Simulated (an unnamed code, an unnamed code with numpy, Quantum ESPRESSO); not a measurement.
# Quantum ESPRESSO and the unnamed code on the carriers of CaS (Oldhamite), part 4 of 4

How far can the band-edge numbers of CaS (Oldhamite) be trusted? Compute them twice, with different programs.

Quantum ESPRESSO 7.5 and the unnamed code; DFT PBE, scalar-relativistic, plane waves, GBRV ultrasoft pseudopotentials (the session's first sound run).

So far. Step 4 (Effective masses, Quantum ESPRESSO): The refined gap is 2.355 eV, within a few meV of the value on the ground-state mesh. The valence top is threefold here, which spin–orbit coupling would split. Step 6 (Deformation potentials, Quantum ESPRESSO): One per cent more volume, by uniform scaling, moves the gap of 2.35 eV by +23 meV.

The database entry behind the starting cell differs from later determinations by our own check (0.1 to 0.3 % short, probably kX units), so it need not match the best structure at ambient conditions.

## 8. Modes, infrared intensities and the static constant, Quantum ESPRESSO

The dynamical matrix is diagonalised with the sum rule, and the modes' dipoles give the ionic part of the static constant.

dynmat.in reads:

```
&INPUT
  fildyn = 'g.dyn'
  asr    = 'simple'
  fileig = 'dynmat.eig'
  lperm  = .true.
/
```

The run is started by

```console
> dynmat.x -in dynmat.in > dynmat.out
```

Numbers of over 12 decimals in the logs are rounded to 6 here.

What it wrote:

```text
[banner, memory and clock lines left out]
Program DYNMAT v.7.5

     Reading Dynamical Matrix from file g.dyn
     ...Force constants read
     ...epsilon and Z* read
     A direction for q was not specified:TO-LO splitting will be absent

     Polarizability (A^3 units)
     multiply by 0.427007 for Clausius-Mossotti correction
        14.722673   -0.000000    0.000000
         0.000000   14.722673    0.000000
         0.000000    0.000000   14.722673

     IR activities are in (D/A)^2/amu units

# mode   [cm-1]    [THz]      IR
    1     -0.00   -0.0000    0.0000
    2     -0.00   -0.0000    0.0000
    3     -0.00   -0.0000    0.0000
    4    221.27    6.6334    7.2382
    5    221.27    6.6334    7.2382
    6    221.27    6.6334    7.2382

Electronic dielectric permittivity tensor (relative, adimensional)
         5.025649   -0.000000    0.000000
         0.000000    5.025649    0.000000
         0.000000    0.000000    5.025649

 ... with zone-center polar mode contributions
        11.886695    0.000000    0.000000
         0.000000   11.886695    0.000000
         0.000000    0.000000   11.886695
```

This step gave:

```yaml
frequencies: 0, 0, 0, 221.3, 221.3, 221.3 cm⁻¹
```

Unit eigenvectors of the mass-weighted matrix after the sum rule; no LO-TO term. Modes at Γ, with each element's share of the kinetic energy:

```
mode  frequency (cm⁻¹)          symmetry  Ca %  S %
   1               0.0  T_1u G_15 G_4- I    56   44
   2               0.0  T_1u G_15 G_4- I    56   44
   3               0.0  T_1u G_15 G_4- I    56   44
   4             221.3  T_1u G_15 G_4- I    44   56
   5             221.3  T_1u G_15 G_4- I    44   56
   6             221.3  T_1u G_15 G_4- I    44   56
```

Each mode apart, no LO-TO term. Lines of the infrared spectrum (strongest = 100):

```
position (cm⁻¹)  lines merged             label  IR intensity, relative
            221             3  T_1u G_15 G_4- I                     100
```

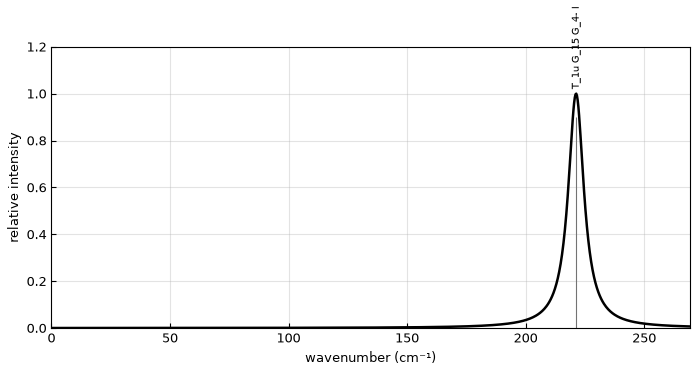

The infrared spectrum, broadened with Lorentzians of width 8 cm⁻¹; bars mark the lines.

ε₀ (ions relaxed, fixed cell):

```
11.89  0.00  0.00
 0.00 11.89  0.00
 0.00  0.00 11.89
```

## 9. Bands over the whole zone, the unnamed code

This step: DFT PBE, scalar-relativistic, plane waves, PAW (unnamed code).

input.yaml reads:

```yaml
crystal:
  lattice:
    - [0.0, 2.843, 2.843]
    - [2.843, 0.0, 2.843]
    - [2.843, 2.843, 0.0]
  atoms:
    - { symbol: Ca, position: [0.0, 0.0, 0.0] }
    - { symbol: S, position: [0.5, 0.5, 0.5] }
kpoints:
  mp_grid: { grid: [8, 8, 8] }
  band_path:
    path:
      - [[0.0, 0.0, 0.0], [0.5, 0.0, 0.5], [0.625, 0.25, 0.625]]
      - [[0.375, 0.375, 0.75], [0.0, 0.0, 0.0], [0.5, 0.5, 0.5], [0.5, 0.25, 0.75], [0.5, 0.0, 0.5]]
    npoints: 8
hamiltonian:
  xc: pbe
scf:
  occupations: { method: gaussian, width: 0.01 }
  n_extra_bands: 8
output:
  eigenvalues: true
  boltztrap: { nscf_kmesh: [20, 20, 20] }
checkpoint:
  read: start.run
  write: ck
  compress: false
  write_wavefunctions: false
  write_every: 100000
```

The run is started by

```console
> dft run input.yaml --threads 4 --pin off --max-ram 9216MiB --backend cpu --events-out ev --progress --plain --runs-dir out
```

What it wrote:

```text
Warning: checkpoint.read: basis.xc_grid differs: saved 2, current 1 (points along each axis for each point of the dense box; where the key is left out runs that use forces, runs that use the stress, dielectric runs by a finite field, finite-displacement phonons, runs of phonons.displacement_patterns under a GGA or a meta-GGA, phonons by method: dfpt, dielectric runs by the response, runs on support functions, runs on [...]
[...]
--- Band table (eV; the first three rows and the last of 29) ---
  k-point 0: bands = [... 4 lower, -5.3173, 6.0180, 6.0180, 6.0180, 10.1814, 10.1814, 10.1814, 10.2022, ... 4 higher]
  k-point 1: bands = [... 4 lower, -5.2089, 5.3568, 5.7920, 5.7920, 10.1803, 10.4105, 10.4105, 10.9703, ... 4 higher]
  k-point 2: bands = [... 4 lower, -4.9337, 4.1896, 5.3471, 5.3471, 10.3070, 10.9918, 10.9918, 12.2030, ... 4 higher]
  k-point 28: bands = [... 4 lower, -4.5723, 4.2303, 4.2303, 4.4635, 10.8474, 10.8474, 12.0244, 12.4590, ... 4 higher]
[key lines of the parts left out:]
SCF converged after 3 iterations
Free energy (F): -2723.260542 eV
Fermi energy:    7.193797 eV
```

It took 1.5 s on 4 threads; peak memory 0.32 GiB; 5.2 s of CPU time.

Numbers from this step:

```yaml
free_energy: -2723.2605 eV
energy_per_atom: -1361.6303 eV
gap_on_the_ground_state_mesh: 2.352 eV
direct_gap_on_the_ground_state_mesh: 3.161 eV
```

The electronic bands at the labelled points (eV, zero at the Fermi level of the run; v1 is the highest filled band, c1 the lowest empty one):

```
    point     v3     v2     v1    c1    c2    c3    c4
        Γ  -1.18  -1.18  -1.18  2.99  2.99  2.99  3.01
        X  -3.46  -1.99  -1.99  1.18  4.43  4.87  5.62
        U  -3.22  -3.05  -2.20  2.50  5.14  5.26  5.27
jump to K  -3.22  -3.05  -2.20  2.50  5.14  5.26  5.27
        Γ  -1.18  -1.18  -1.18  2.99  2.99  2.99  3.01
        L  -4.28  -2.34  -2.34  4.05  4.90  5.03  5.03
        W  -2.96  -2.96  -2.73  3.65  3.65  4.83  5.26
        X  -3.46  -1.99  -1.99  1.18  4.43  4.87  5.62
```

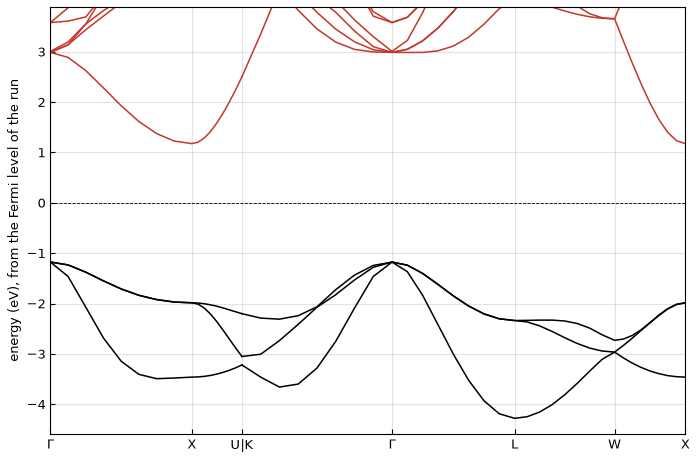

Electronic bands along the path; lines of filled and empty bands in two colours.

The path shows an indirect gap of 2.35 eV (valence top at Γ, conduction bottom at X). The least direct gap is 3.16 eV.

## 10. Effective masses, the unnamed code

input.yaml, the sections that differ from step 9:

```yaml
kpoints:
  mp_grid: { grid: [8, 8, 8] }
output:
  eigenvalues: true
  eigenstates:
    kpoints:
      - [0.0, -0.5, -0.5]
      - [0.0, -0.49638018, -0.49638018]
      - [0.00361982, -0.5, -0.49638018]
      - [0.00361982, -0.49638018, -0.5]
      - [0.002559599, -0.497440401, -0.494880801]
      - [-0.002559599, -0.497440401, -0.5]
      - [0.002559599, -0.494880801, -0.497440401]
      - [-0.002559599, -0.5, -0.497440401]
      [... 98 more points cut here ...]
# crystal, hamiltonian, scf, checkpoint: as in step 9
```

What it wrote:

```text
[...]
Crystal: 2 atoms, lattice volume = 45.958 Å³
Basis set: ecut = 420 eV, 893 PW (Γ)
Bands: 16, of which v1, the nominal top of the filled ones, is band 8 counted from 1 (7 counted from 0)
Symmetry: 48 space group operations
[...]
k-points: 29 of 512
[...]
--- Band table (eV; the first three rows and the last of 29) ---
  k-point 0: bands = [... 4 lower, -5.3173, 6.0180, 6.0180, 6.0180, 10.1814, 10.1814, 10.1814, 10.2022, ... 4 higher]
  k-point 1: bands = [... 4 lower, -5.2089, 5.3568, 5.7920, 5.7920, 10.1803, 10.4105, 10.4105, 10.9703, ... 4 higher]
  k-point 2: bands = [... 4 lower, -4.9337, 4.1896, 5.3471, 5.3471, 10.3070, 10.9918, 10.9918, 12.2030, ... 4 higher]
  k-point 28: bands = [... 4 lower, -4.5723, 4.2303, 4.2303, 4.4635, 10.8474, 10.8474, 12.0244, 12.4590, ... 4 higher]
[key lines of the parts left out:]
SCF converged after 3 iterations
Free energy (F): -2723.260542 eV
Fermi energy:    7.193797 eV
```

Elapsed: 0.82 s, on 4 threads; peak memory 0.28 GiB; 2.8 s of CPU time.

Numbers from this step:

* gap: 2.352 eV
* least direct gap at the extrema: 3.161 eV

Principal masses from central differences at 0.008 and 0.03 1/Å; none where several bands meet, where no mass tensor could be fitted or where the gap at the point is too small for a parabola. Band extrema:

```
      band  point  k1    k2    k3  valleys in the zone  degeneracy  E - E_VBM (eV)  direct gap there (eV)  m1 (m_e)  m2 (m_e)  m3 (m_e)  DOS mass of one valley (m_e)  conductivity mass (m_e)  non-parabolicity (1/eV)
conduction      X   0  -0.5  -0.5                    3           1           2.352                  3.161      0.31      0.31      1.42                         0.516                     0.42                        -
   valence      Γ   0     0     0                    1           3               0                  4.163         -         -         -                             -                        -                        -
```

Cartesian directions of the cell. Directional masses, by row:

```
      band  point  branch from the edge  offset from the edge (eV)  m along 100 (m_e)  m along 010 (m_e)  m along 001 (m_e)  m along 110 (m_e)  m along 101 (m_e)  m along 011 (m_e)  m along 111 (m_e)
conduction      X                     1                          0               1.42               0.31               0.31               0.51               0.51               0.31               0.42
   valence      Γ                     1                          0               1.21               1.21               1.21               1.21               1.21               1.21              0.852
   valence      Γ                     2                          0               1.21               1.21               1.21              0.743              0.743              0.743              0.852
   valence      Γ                     3                          0              0.227              0.227              0.227              0.257              0.257              0.257              0.269
```

The refined gap is 2.352 eV, within a few meV of the value on the ground-state mesh. The valence top is threefold here, which spin–orbit coupling would split.

## 11. Transport from the interpolated bands, the unnamed code

This step: DFT PBE, scalar-relativistic, plane waves, PAW (unnamed code with numpy post-processing).

Numbers from this step:

- gap used: 2.352 eV

Mean of the diagonal. The Seebeck coefficient by n-type doping:

```
n-type doping (cm^-3)  300 K (μV/K)  600 K (μV/K)  900 K (μV/K)
               1.0e17          -702          -793          -846
               1.0e18          -504          -594          -648
               3.0e18          -410          -500          -553
               1.0e19          -308          -397          -450
               3.0e19          -218          -304          -356
               1.0e20          -131          -207          -256
               3.0e20         -71.6          -128          -171
               1.0e21         -32.9         -65.1         -94.5
```

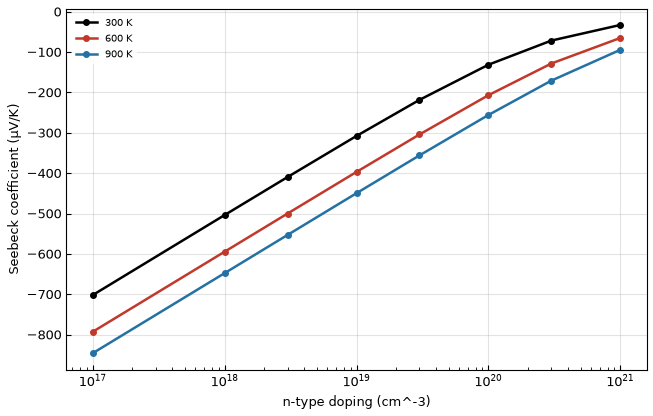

Seebeck coefficient, plotted against n-type doping.

Mean of the diagonal. The Seebeck coefficient by p-type doping:

```
p-type doping (cm^-3)  300 K (μV/K)  600 K (μV/K)  900 K (μV/K)
               1.0e17           762           855           911
               1.0e18           564           656           713
               3.0e18           470           562           618
               1.0e19           367           458           515
               3.0e19           275           365           421
               1.0e20           181           264           319
               3.0e20           107           179           230
               1.0e21          53.3           102           144
```

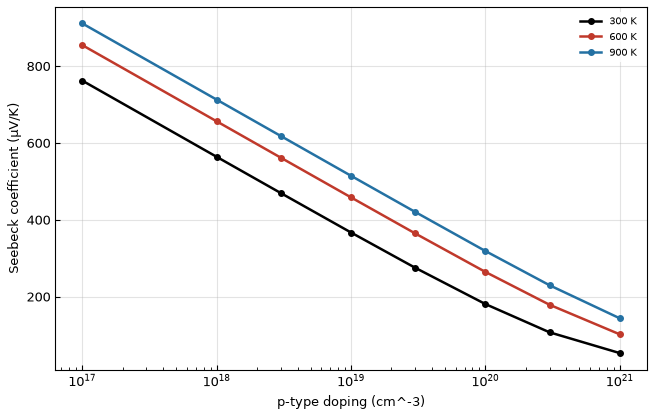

Seebeck coefficient, plotted against p-type doping.

Settings: bands on 20×20×20 points, 1607 star functions (5 a point), sums on 120×120×120; no shift of the gap.

The thermal density-of-states mass of electrons, 1.1 mₑ, agrees with 1.1 mₑ from the curvature and the valley count.

## 12. Deformation potentials, the unnamed code

Numbers from this step:

| Property | Result |
| --- | --- |
| conduction volume potential | 5.814 eV, from the deepest semicore band |
| valence volume potential | 3.546 eV, from the deepest semicore band |
| C12 | 24.8 GPa |
| shear deformation potential b | -0.252 eV (Bir-Pikus, valence band at Γ) |
| shear deformation potential d | -2.972 eV (Bir-Pikus, valence band at Γ) |
| Ξu of the X valleys | 0.549 eV, Herring-Vogt Xi_u of that conduction valley |
| effective acoustic potentials | 5.83, 5 eV, electrons and holes, as the scattering model takes them: the volume part, with a shear part where a uniaxial potential or b and d were obtained; below cubic symmetry the r.m.s. over the strain directions that were run, each counted once |
| volume deformation potential of the gap | 2.268 eV, dE_gap/dlnV |
| pressure coefficient of the gap | -37.6 meV/GPa |

Central differences at +-0.005; hydro per unit volume strain; trig: xy = yz = xz; mean over a degenerate set; potential at the nuclei: smooth potential under a Gaussian of 0.2 Å, mean over atoms; neither reference gives absolute potentials. Deformation, by row:

```
strain        band  point  kx (Å⁻¹)  ky (Å⁻¹)  kz (Å⁻¹)  dE/d(strain), from the electrostatic potential at the nuclei (eV)  the same from the deepest semicore band (eV)  lowest branch less the mean (eV)  highest branch less the mean (eV)
 hydro  conduction      X    -1.105         0         0                                                               4.16                                         5.814                                 -                                  -
 hydro     valence      Γ         0         0         0                                                              1.892                                         3.546                                 0                                  0
    zz  conduction      X    -1.105         0         0                                                              3.986                                         5.625                                 -                                  -
    zz  conduction      X         0         0    -1.105                                                              4.534                                         6.174                                 -                                  -
    zz     valence      Γ         0         0         0                                                              1.888                                         3.528                            -0.504                              0.252
  trig  conduction      X    -1.105         0         0                                                             -0.005                                        -0.002                                 -                                  -
  trig     valence      Γ         0         0         0                                                              0.001                                         0.005                             -10.3                              5.148
```

One per cent more volume, by uniform scaling, moves the gap of 2.35 eV by +23 meV.

## 13. Zone-centre phonons and dielectric response, the unnamed code

The force constants come from the linear response of the density to a displacement.

This step: DFT PBE, scalar-relativistic, plane waves, PAW (unnamed code).

input.yaml, the sections that differ from step 10:

```yaml
scf:
  occupations: { method: fixed }
output:
  eigenvalues: true
phonons:
  method: dfpt
  dielectric: true
  rigid_motions: translations
# crystal, kpoints, hamiltonian: as in step 10
# checkpoint: removed
```

What it wrote:

```text
[...]
Crystal: 2 atoms, lattice volume = 45.958 Å³
Basis set: ecut = 420 eV, 893 PW (Γ), exchange–correlation on 54×54×54 points (8 copies of the dense FFT grid, shifted against one another)
Bands: 12, of which v1, the nominal top of the filled ones, is band 8 counted from 1 (7 counted from 0)
Symmetry: 48 space group operations
k-points: 59 of 512 (irreducible under 8 space group operations, time reversal used)
[...]
optical modes at Γ + LO–TO along q̂ = [1.0000, 0.0000, 0.0000]:
      ω (cm⁻¹)  modes    IR ((D/Å)²/amu)
[...]
optical modes at Γ + LO–TO along q̂ = [0.0000, 1.0000, 0.0000]:
      ω (cm⁻¹)  modes    IR ((D/Å)²/amu)
        221.59      2            14.4467
        340.49      1             7.2233
  optical modes at Γ + LO–TO along q̂ = [0.0000, 0.0000, 1.0000]:
      ω (cm⁻¹)  modes    IR ((D/Å)²/amu)
        221.59      2            14.4467
        340.49      1             7.2233
[key lines of the parts left out:]
SCF converged after 9 iterations
Free energy (F): -2723.260535 eV
Fermi energy:    6.018011 eV
```

Wall time 7.3 s (4 threads); peak memory 0.42 GiB.

Numbers from this step:

```
VBM k         : 0, 0, 0
CBM k         : -0.5, 0, -0.5
Γ frequencies : 0, 0, 0, 221.6, 221.6, 221.6 cm⁻¹ (negative: imaginary), no LO-TO term
point group   : m-3m
```

ε∞:

```
5.02 0.00 0.00
0.00 5.02 0.00
0.00 0.00 5.02
```

ε₀ (ions relaxed, fixed cell):

```
11.84  0.00  0.00
 0.00 11.84  0.00
 0.00  0.00 11.84
```

Born charge (rows field, columns displacement) (e), principal values of the symmetric part by kind of site:

```
atom  atoms with these values    low  middle   high   mean
 Ca1                        1   2.36    2.36   2.36   2.36
  S2                        1  -2.36   -2.36  -2.36  -2.36
```

In full for Ca1:

```
2.36 0.00 0.00
0.00 2.36 0.00
0.00 0.00 2.36
```

The ions raise the dielectric constant from 5.02 to 11.8, as means over the axes. At Γ itself the modes leave out the LO-TO term; with it the longitudinal polar modes lie above their transverse partners.

## 14. Results

| Quantity | Value |
| --- | --- |
| gap | 2.35 (Quantum ESPRESSO), 2.35 (unnamed code) eV |
| electron conductivity mass | 0.42 (Quantum ESPRESSO), 0.42 (unnamed code) mₑ |
| Seebeck, n-type 1e19 cm⁻³, 300 K | -308 (Quantum ESPRESSO), -308 (unnamed code) µV/K |
| Seebeck, p-type 1e19 cm⁻³, 300 K | 367 (Quantum ESPRESSO), 367 (unnamed code) µV/K |
| volume deformation potential of the gap | 2.26 (Quantum ESPRESSO), 2.27 (unnamed code) eV |
| pressure coefficient of the gap | -37.4 (Quantum ESPRESSO), -37.6 (unnamed code) meV/GPa |
| bulk modulus | 60.3 (Quantum ESPRESSO), 60.3 (unnamed code) GPa |
| C44 | 33.8 (Quantum ESPRESSO), 33.8 (unnamed code) GPa |
| shear deformation potential b | -0.249 (Quantum ESPRESSO), -0.252 (unnamed code) eV |
| shear deformation potential d | -2.97 (Quantum ESPRESSO), -2.97 (unnamed code) eV |
| ε∞ | 5.03 (Quantum ESPRESSO), 5.02 (unnamed code) |
| static dielectric constant | 11.9 (Quantum ESPRESSO), 11.8 (unnamed code) |

What this shows: The gaps differ by 3 meV. Among the quantities of the table that exceed 0.2 in their units, and the masses, the largest relative difference is in the shear deformation potential b (1.2 %), and the median over these 12 is 0.0 %. The programs use different potentials, which explains part of the differences. Potentials of a single edge depend on each program's reference level, so only differences of edges are ranked here. The runs shown took, of CPU time, 34 s in the unnamed code, on shared hosts. The strained runs behind the potentials are not shown. Semilocal functionals usually give gaps that are too small, and light masses that are too light along with them. Without spin–orbit coupling the valence top is threefold; the coupling would split off one band and change the heavy-hole masses.

[Launcher and loader lines and one remark on files are left out of these logs.]

[Logs are printed without paths, hosts, clocks, repeated set-up lines and the standing remarks that a program may print on its own settings, such as how far it seeks lower states.]

[Hosts, paths, dates, database ids (printed as entryN), source tags and the programs' standing remarks are cut or masked in the printed files.]
